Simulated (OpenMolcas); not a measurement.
# Ir³⁺ among point charges: CASSCF and CASPT2 levels and susceptibility

How does a field of 4 point charges split the states of Ir³⁺, and what χT follows?

The numbers are computed with OpenMolcas 26.06 (state-averaged CASSCF and CASPT2, spin-orbit coupling by RASSI with atomic mean-field integrals), except any that are marked as measured or tabulated.

### 1 What is computed

```
Species                           : Ir³⁺ (iridium, Z = 77, 74 electrons)
Basis                             : ANO-RCC-VDZP [7s6p4d2f], 59 functions
Scalar Hamiltonian                : DKH2, point nucleus
Inactive shells                   : 1s 2s 2p 3s 3p 3d 4s 4p 4d 4f 5s 5p
Active space                      : 6 electrons in 5 orbitals (5d)
Some configurations of this space : 5d⁶
Orbitals                          : optimised for each spin and parity, averaged over all roots
```

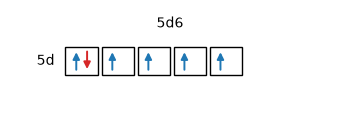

Outer shells as boxes.

The ion sits among 4 point charges of -1 e arranged as a square (D4h), 1.78 Å from the ion.

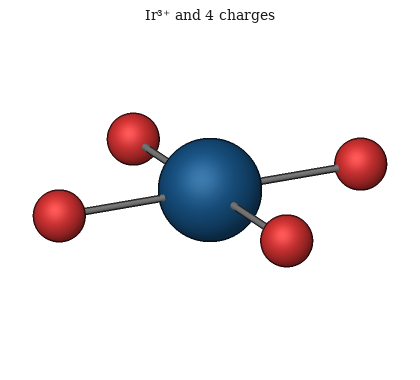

The ion and the point charges (red).

The work runs as a chain of OpenMolcas steps in one folder; each step below is one input file. Labels, J, g values, rates, χT and fits are worked out afterwards by a script from the matrices that RASSI stores. The input lists half of the charges; inversion (Group=XYZ) makes the rest.

### 2 One- and two-electron integrals

Contents of a.inp:

```
&GATEWAY
Coord
1

Ir 0.0 0.0 0.0
Basis=ANO-RCC-VDZP
Group=XYZ
NoMove
AngMom=0.0 0.0 0.0
AMFI
XField
2 Angstrom 0
1.780000 0.000000 0.000000 -1.000000
0.000000 1.780000 0.000000 -1.000000
&SEWARD
```

Launch:

```bash
OMP_NUM_THREADS=1 MOLCAS_MEM=1689 MOLCAS_PROJECT=a pymolcas a.inp > a.log
```

Log:

```text
Basis set label: IR.ANO-RCC...7S6P4D2F.

      Electronic valence basis set:
      ------------------
      Associated Effective Charge  77.000000 au
      Associated Actual Charge     77.000000 au
      Nuclear Model: Point charge

      Shell  nPrim  nBasis  Cartesian Spherical Contaminant
         s      24       7        X
         p      21       6        X
         d      15       4                 X
         f      11       2                 X
                  Relativistic Douglas-Kroll-Hess integrals:
                    - DKH order of Hamiltonian: 2
                    - DKH order of Properties : 0
                  Atomic mean-field integrals
```

### 3 CASSCF: quintets of even parity, 5 roots

Contents of a.inp:

```
&RASSCF
FileOrb=start.orb
Symmetry=1
Spin=5
nActEl=6 0 0
Inactive=15 19
Ras2=5 0
CIRoot=5 5 1
SDav=5
CIMx=300
Iter=120 100
PrWF=0.3
OrbListing=Nothing
MaxOrb=0
>>> COPY $Project.JobIph JOB001
```

start.orb holds the contracted functions of the basis, ordered by shell, or the orbitals of the step before.

Log (excerpt; [...] marks lines left out):

```text
[...]
      Number of active orbitals                  5
[...]
      Spin quantum number                      2.0
[...]
      Active orbitals                            5   0
[...]
      Number of CSFs                             5
      Number of root(s) required                 5
[...]
      Convergence after 10 iterations
[...]
      Natural orbitals and occupation numbers for root  1
      sym 1:   1.000000   1.000000   2.000000   1.000000   1.000000
      Natural orbitals and occupation numbers for root  2
      sym 1:   1.000000   1.000000   1.000000   2.000000   1.000000
      Natural orbitals and occupation numbers for root  3
      sym 1:   1.000000   2.000000   1.000000   1.000000   1.000000
::    RASSCF root number  1 Total energy: -17812.41117119
::    RASSCF root number  2 Total energy: -17812.39393193
::    RASSCF root number  3 Total energy: -17812.39393193
::    RASSCF root number  4 Total energy: -17812.35283182
::    RASSCF root number  5 Total energy: -17812.30626086
```

### 4 Reference wave functions, triplets of even parity, 45 roots

Contents of a.inp:

```
&RASSCF
FileOrb=start.orb
Symmetry=1
Spin=3
nActEl=6 0 0
Inactive=15 19
Ras2=5 0
CIRoot=45 45 1
SDav=45
CIMx=300
Iter=120 100
PrWF=0.3
OrbListing=Nothing
MaxOrb=0
>>> COPY $Project.JobIph JOB002
```

Log (excerpt; [...] marks lines left out):

```text
[...]
      Number of active orbitals                  5
[...]
      Spin quantum number                      1.0
[...]
      Active orbitals                            5   0
[...]
      Number of CSFs                            45
      Number of root(s) required                45
[...]
      Convergence after  7 iterations
[...]
      Natural orbitals and occupation numbers for root  1
      sym 1:   1.040895   1.925355   1.925355   1.013791   0.094603
      Natural orbitals and occupation numbers for root  2
      sym 1:   0.998992   1.967759   1.015378   1.938295   0.079576
      Natural orbitals and occupation numbers for root  3
      sym 1:   1.015378   0.998992   1.938295   1.967759   0.079576
::    RASSCF root number  1 Total energy: -17812.36403649
::    RASSCF root number  2 Total energy: -17812.35914467
::    RASSCF root number  3 Total energy: -17812.35914467
[...]
::    RASSCF root number 27 Total energy: -17812.24484321
::    RASSCF root number 28 Total energy: -17812.24198480
::    RASSCF root number 29 Total energy: -17812.24198480
::    RASSCF root number 30 Total energy: -17812.23380780
```

### 5 CASSCF: singlets of even parity, 50 roots

Contents of a.inp:

```
&RASSCF
FileOrb=start.orb
Symmetry=1
Spin=1
nActEl=6 0 0
Inactive=15 19
Ras2=5 0
CIRoot=50 50 1
SDav=50
CIMx=300
Iter=120 100
PrWF=0.3
OrbListing=Nothing
MaxOrb=0
>>> COPY $Project.JobIph JOB003
```

Log (excerpt; [...] marks lines left out):

```text
[...]
      Number of active orbitals                  5
[...]
      Spin quantum number                      0.0
[...]
      Active orbitals                            5   0
[...]
      Number of CSFs                            50
      Number of root(s) required                50
[...]
      Convergence after  7 iterations
[...]
      Natural orbitals and occupation numbers for root  1
      sym 1:   0.054201   1.281473   1.691350   1.691350   1.281626
      Natural orbitals and occupation numbers for root  2
      sym 1:   0.216821   1.925619   1.029938   1.029938   1.797684
      Natural orbitals and occupation numbers for root  3
      sym 1:   0.172420   1.878389   1.067900   1.822291   1.059000
::    RASSCF root number  1 Total energy: -17812.32258820
::    RASSCF root number  2 Total energy: -17812.31207355
::    RASSCF root number  3 Total energy: -17812.30508456
[...]
::    RASSCF root number 27 Total energy: -17812.21218199
::    RASSCF root number 28 Total energy: -17812.21120687
::    RASSCF root number 29 Total energy: -17812.21120687
::    RASSCF root number 30 Total energy: -17812.18742149
```

[end of part 1 of 2]

Cost: of two timed runs behind this, the shorter needed 6.6 s of wall time and the longer 20 s, on one thread of Arm Neoverse V2. The hosts were shared, so the times are rough.
